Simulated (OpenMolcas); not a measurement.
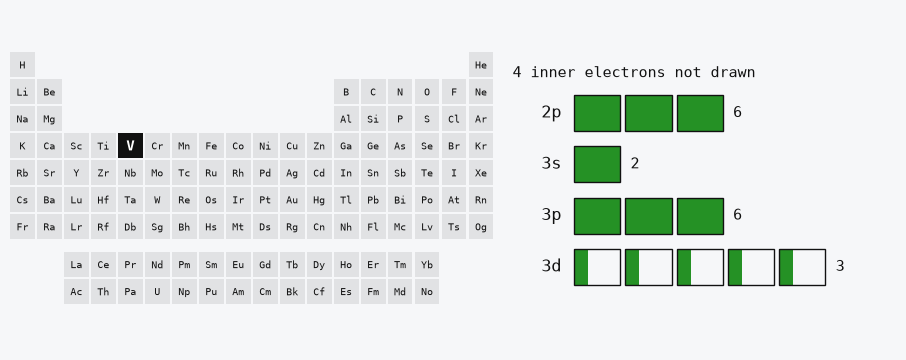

Left, the place of vanadium in the periodic table; right, the outer shells of the leading configuration of the lowest level: a box for each of the 2l + 1 orbitals, shaded by the share of the shell that is filled, with the electron count at the right.

**Multiconfigurational calculation: V²⁺ (part 1 of 2)**

- system: V²⁺, among 6 point charges of −1 e at 1.88 Å, tetragonal octahedron (D4h), axial distortion 0.93, whose field is part of the energies.
- method: state-averaged CASSCF, active space 3 electrons in the shell 3d, basis ANO-RCC-VTZP, DKH2 scalar Hamiltonian, spin-orbit coupling by RASSI with atomic mean-field integrals (OpenMolcas)

## Input
```
&GATEWAY
Coord
1

V 0.0 0.0 0.0
Basis=ANO-RCC-VTZP
Group=XYZ
NoMove
AngMom=0.0 0.0 0.0
AMFI
XField
3 Angstrom 0
1.880000 0.000000 0.000000 -1.000000
0.000000 1.880000 0.000000 -1.000000
0.000000 0.000000 1.748400 -1.000000
&SEWARD
&RASSCF
FileOrb=start.orb
Symmetry=1
Spin=4
nActEl=3 0 0
Inactive=3 6
Ras2=5 0
CIRoot=10 10 1
SDav=10
CIMx=300
Iter=120 100
PrWF=0.3
OrbListing=Nothing
MaxOrb=0
SupSym
1
15 4 5 6 7 8 12 13 14 15 16 17 18 19 20 21
0
LevShft=1.5
>>> COPY $Project.JobIph JOB001
&RASSCF
FileOrb=start.orb
Symmetry=1
Spin=2
nActEl=3 0 0
Inactive=3 6
Ras2=5 0
CIRoot=40 40 1
SDav=40
CIMx=300
Iter=120 100
PrWF=0.3
OrbListing=Nothing
MaxOrb=0
SupSym
1
15 4 5 6 7 8 12 13 14 15 16 17 18 19 20 21
0
LevShft=1.5
>>> COPY $Project.JobIph JOB002
&RASSI
NrOfJobIphs=2 10 40
1 2 3 4 5 6 7 8 9 10
1 2 3 4 5 6 7 8 9 10 11 12 13 14 15 16 17 18 19 20 21 22 23 24 25 26 27
28 29 30 31 32 33 34 35 36 37 38 39 40
IphNames
JOB001
JOB002
EJob
SpinOrbit
DIPRint=1.0
SOCoupling=1000.0
Subsets=2
Property=9
'ANGMOM' 1 'ANGMOM' 2 'ANGMOM' 3 'MLTPL  1' 1 'MLTPL  1' 2 'MLTPL  1' 3
'AMFI' 1 'AMFI' 2 'AMFI' 3
SOProperty=3
'ANGMOM' 1 'ANGMOM' 2 'ANGMOM' 3
```

The file start.orb holds starting orbitals from an earlier step. A driver script formed the levels outside the program, from RASSI's spin-orbit matrix and the active-space energies, averaged over the components of each term or state.

Hardware: 1 CPU thread, shared host.

Run as:
```bash
OMP_NUM_THREADS=1 MOLCAS_MEM=1689 MOLCAS_PROJECT=a pymolcas a.inp > a.log  # once for each step of the input, in one work folder
```

## Output (extracts)
```
--- SEWARD ---
Basis set label: V.ANO-RCC...6S5P3D2F1G.

      Electronic valence basis set:
      ------------------
      Associated Effective Charge  23.000000 au
      Associated Actual Charge     23.000000 au
      Nuclear Model: Point charge

      Shell  nPrim  nBasis  Cartesian Spherical Contaminant
         s      21       6        X
         p      15       5        X
         d      10       3                 X
         f       6       2                 X
         g       4       1                 X
                  Relativistic Douglas-Kroll-Hess integrals:
                    - DKH order of Hamiltonian: 2
                    - DKH order of Properties : 0
                  Atomic mean-field integrals
--- RASSCF ---
Wave function specifications:
      -----------------------------

      Number of closed shell electrons          18
      Number of electrons in active shells       3
      Max number of holes in RAS1 space          0
      Max nr of electrons in RAS3 space          0
      Number of inactive orbitals                9
      Number of active orbitals                  5
      Number of secondary orbitals              45
      Spin quantum number                      1.5
      State symmetry                             1
Orbital specifications:
      -----------------------

      Symmetry species                           1   2
                                                ag  au
      Frozen orbitals                            0   0
      Inactive orbitals                          3   6
      Active orbitals                            5   0
      RAS1 orbitals                              0   0
      RAS2 orbitals                              5   0
      RAS3 orbitals                              0   0
      Secondary orbitals                        22  23
      Deleted orbitals                           0   0
      Number of basis functions                 30  29
      Number of CSFs                            10
      Number of root(s) required                10
      Iter CI   SX   CI       RASSCF       Energy    max ROT     max BLB   max BLB  Level Ln srch  Step   QN
          iter iter root      energy       change     param      element    value   shift minimum  type update
 Nr of preliminary CI iterations:   1
        1   1   10    0  -950.83611853    0.00E+00   8.70E-02    6  12 2 -1.31E-01*  0.91   0.00    SX    NO
        2   1   10    0  -950.86842255   -3.23E-02* -3.28E-02    3  11 1 -4.72E-02*  0.96   0.00    SX    NO
        3   1    9    0  -950.87266178   -4.24E-03* -2.21E-02    6  14 1  1.81E-02*  0.97   0.00    SX    NO
        4   1    8    0  -950.87397064   -1.31E-03*  1.31E-02    6  14 1  1.03E-02*  0.97   0.00    SX    NO
        5   1    8    0  -950.87443066   -4.60E-04* -1.82E-02    6  14 1  6.24E-03*  0.97   2.48    LS   YES
        6   1    8    0  -950.87468360   -2.53E-04* -1.51E-03    3  11 1  1.99E-03*  0.98   1.06    QN   YES
        7   1    7    0  -950.87468770   -4.10E-06*  4.62E-04    3  11 1  4.16E-04*  0.98   1.27    QN   YES
        8   1    6    0  -950.87468843   -7.30E-07* -3.25E-04    4  12 1 -1.29E-04*  0.98   1.34    QN   YES
        9   1    6    0  -950.87468859   -1.63E-07* -1.82E-04    6  15 2 -1.23E-04*  0.98   1.44    QN   YES
       10   1    5    0  -950.87468864   -4.45E-08* -3.39E-05    6  15 2 -5.34E-05   0.98   1.27    QN   YES
       11   1    5    0  -950.87468864   -5.11E-09  -9.00E-06    6  19 1 -9.38E-06   0.98   1.16    QN   YES
      Convergence after 11 iterations
       12   1    5    0  -950.87468864   -2.49E-10  -9.00E-06    8  16 1  2.15E-06   0.98   1.16    QN   YES
      Natural orbitals and occupation numbers for root  1
      sym 1:   1.000000   1.000000  -0.000000   1.000000   0.000000
      Natural orbitals and occupation numbers for root  2
      sym 1:   0.000000   1.000000  -0.000000   1.000000   1.000000
      Natural orbitals and occupation numbers for root  3
      sym 1:   1.000000   0.606088   0.606088   0.393912   0.393912
::    RASSCF root number  1 Total energy:   -950.92825492
::    RASSCF root number  2 Total energy:   -950.90273226
::    RASSCF root number  3 Total energy:   -950.89999974
::    RASSCF root number  4 Total energy:   -950.89999974
::    RASSCF root number  5 Total energy:   -950.87926753
::    RASSCF root number  6 Total energy:   -950.87926753
::    RASSCF root number  7 Total energy:   -950.87802549
::    RASSCF root number  8 Total energy:   -950.82892854
::    RASSCF root number  9 Total energy:   -950.82892854
::    RASSCF root number 10 Total energy:   -950.82148213
--- RASSCF ---
Wave function specifications:
      -----------------------------

      Number of closed shell electrons          18
      Number of electrons in active shells       3
      Max number of holes in RAS1 space          0
      Max nr of electrons in RAS3 space          0
      Number of inactive orbitals                9
      Number of active orbitals                  5
      Number of secondary orbitals              45
      Spin quantum number                      0.5
      State symmetry                             1
Orbital specifications:
      -----------------------

      Symmetry species                           1   2
                                                ag  au
      Frozen orbitals                            0   0
      Inactive orbitals                          3   6
      Active orbitals                            5   0
      RAS1 orbitals                              0   0
      RAS2 orbitals                              5   0
      RAS3 orbitals                              0   0
      Secondary orbitals                        22  23
      Deleted orbitals                           0   0
      Number of basis functions                 30  29
      Number of CSFs                            40
      Number of root(s) required                40
      Iter CI   SX   CI       RASSCF       Energy    max ROT     max BLB   max BLB  Level Ln srch  Step   QN
          iter iter root      energy       change     param      element    value   shift minimum  type update
 Nr of preliminary CI iterations:   1
        1   1    7    0  -950.78091330    0.00E+00   1.03E-02    6  14 1 -1.04E-02*  0.96   0.00    SX    NO
        2   1    9    0  -950.78190184   -9.89E-04* -5.24E-03    5  11 2 -8.89E-03*  0.95   0.00    SX    NO
        3   1    8    0  -950.78221759   -3.16E-04*  3.59E-03    4  10 2 -3.81E-03*  0.95   0.00    SX    NO
        4   1    8    0  -950.78234383   -1.26E-04*  2.32E-03    5  11 2 -2.41E-03*  0.94   0.00    SX    NO
        5   1    8    0  -950.78239615   -5.23E-05*  3.41E-03    5  11 2 -1.45E-03*  0.94   2.50    LS   YES
        6   1    7    0  -950.78243213   -3.60E-05* -9.29E-04    5  13 1 -2.36E-04*  0.94   1.23    QN   YES
        7   1    6    0  -950.78243409   -1.96E-06* -2.49E-04    8  16 1  2.08E-04*  0.94   1.14    QN   YES
        8   1    6    0  -950.78243432   -2.33E-07*  2.07E-04    8  16 1  1.16E-04*  0.94   1.83    LS   YES
        9   1    6    0  -950.78243438   -6.07E-08* -1.26E-04    6  19 1  6.70E-05   0.94   1.00    QN   YES
       10   1    5    0  -950.78243443   -4.27E-08*  6.10E-05    6  19 1  3.70E-05   0.94   1.46    QN   YES
       11   1    5    0  -950.78243443   -7.08E-09   9.99E-06    3  11 1  1.07E-05   0.94   1.11    QN   YES
      Convergence after 11 iterations
       12   1    5    0  -950.78243443   -3.62E-10   9.99E-06    6  12 2 -2.60E-06   0.94   1.11    QN   YES
      Natural orbitals and occupation numbers for root  1
      sym 1:   0.933300   0.933300   1.025403   0.026959   0.081037
      Natural orbitals and occupation numbers for root  2
      sym 1:   0.982466   0.982466   0.933382   0.059039   0.042646
      Natural orbitals and occupation numbers for root  3
      sym 1:   1.304926   0.617895   0.972253   0.074304   0.030621
::    RASSCF root number  1 Total energy:   -950.85615881
::    RASSCF root number  2 Total energy:   -950.85509948
::    RASSCF root number  3 Total energy:   -950.85265523
::    RASSCF root number  4 Total energy:   -950.85265523
::    RASSCF root number  5 Total energy:   -950.85223074
::    RASSCF root number  6 Total energy:   -950.83815015
::    RASSCF root number  7 Total energy:   -950.83388271
::    RASSCF root number  8 Total energy:   -950.83388271
::    RASSCF root number  9 Total energy:   -950.83337962
::    RASSCF root number 10 Total energy:   -950.82693481
::    RASSCF root number 11 Total energy:   -950.82693481
::    RASSCF root number 12 Total energy:   -950.82298514
::    RASSCF root number 13 Total energy:   -950.82214071
::    RASSCF root number 14 Total energy:   -950.81693878
::    RASSCF root number 15 Total energy:   -950.81693878
::    RASSCF root number 16 Total energy:   -950.81629624
::    RASSCF root number 17 Total energy:   -950.81335588
::    RASSCF root number 18 Total energy:   -950.80315603
::    RASSCF root number 19 Total energy:   -950.80315603
::    RASSCF root number 20 Total energy:   -950.79622862
::    RASSCF root number 21 Total energy:   -950.79290169
::    RASSCF root number 22 Total energy:   -950.79124377
::    RASSCF root number 23 Total energy:   -950.79124377
::    RASSCF root number 24 Total energy:   -950.78345042
::    RASSCF root number 25 Total energy:   -950.78345042
::    RASSCF root number 26 Total energy:   -950.77640629
::    RASSCF root number 27 Total energy:   -950.76640654
::    RASSCF root number 28 Total energy:   -950.76177752
::    RASSCF root number 29 Total energy:   -950.75174761
::    RASSCF root number 30 Total energy:   -950.75174761
```

(Continued in part 2.) Outcome of the run: converged.

Cost: the OpenMolcas run behind this took 44 s on one thread (processor not recorded).
